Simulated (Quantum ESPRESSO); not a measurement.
# Neighbours in BeAu, shell by shell

BeAu in the cubic space group P2₁3, with a = 4.709 Å. The picture shows the structure after relaxing cell and atoms with PBE in Quantum ESPRESSO.

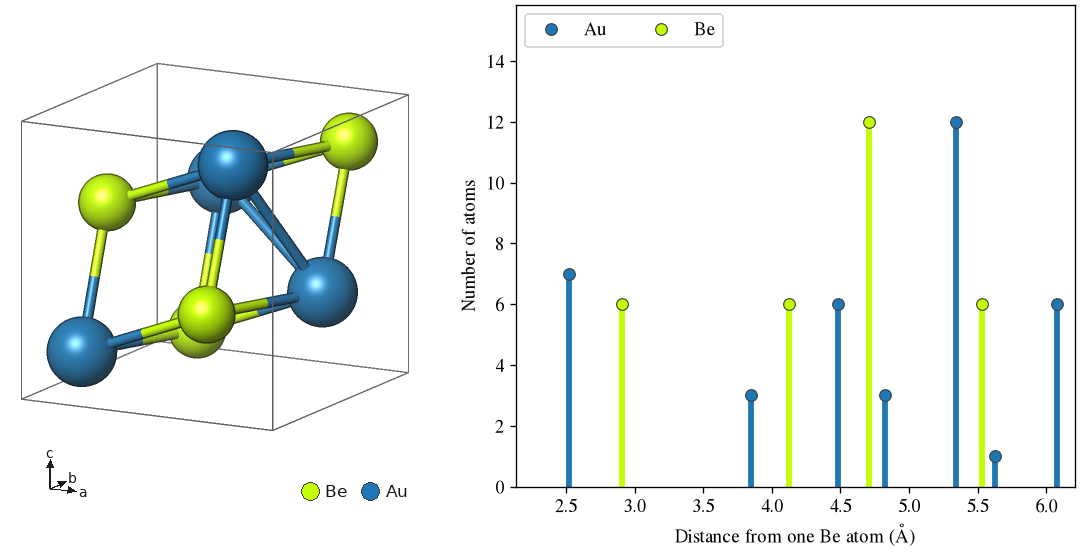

Counting outward from one Be, the atoms come in shells: 7 Au at 2.52 Å, 6 Be at 2.91 Å, 3 Au at 3.85 Å and 6 Be at 4.12 Å. A pair distribution function has its peaks at these distances, each broadened by the atoms' motion. The nearest other Be atoms lie 2.91 Å away, 1.15 times as far as the first shell.

| distance (Å) | element | atoms |
| --- | --- | --- |
| 2.520 | Au | 7 |
| 2.909 | Be | 6 |
| 3.850 | Au | 3 |
| 4.123 | Be | 6 |
| 4.482 | Au | 6 |
| 4.706 | Be | 12 |
| 4.822 | Au | 3 |
| 5.341 | Au | 12 |
| 5.535 | Be | 6 |
| 5.630 | Au | 1 |
| 6.079 | Au | 6 |

Run time: 10 min on 4 MPI ranks of Arm Neoverse V1, shared host (Quantum ESPRESSO's pw.x, cell relaxation, PBE, BeAu, 8 atoms, k-mesh 6×6×6, cutoff 884.4 eV).

[This study's Quantum ESPRESSO runs used version 7.5.]
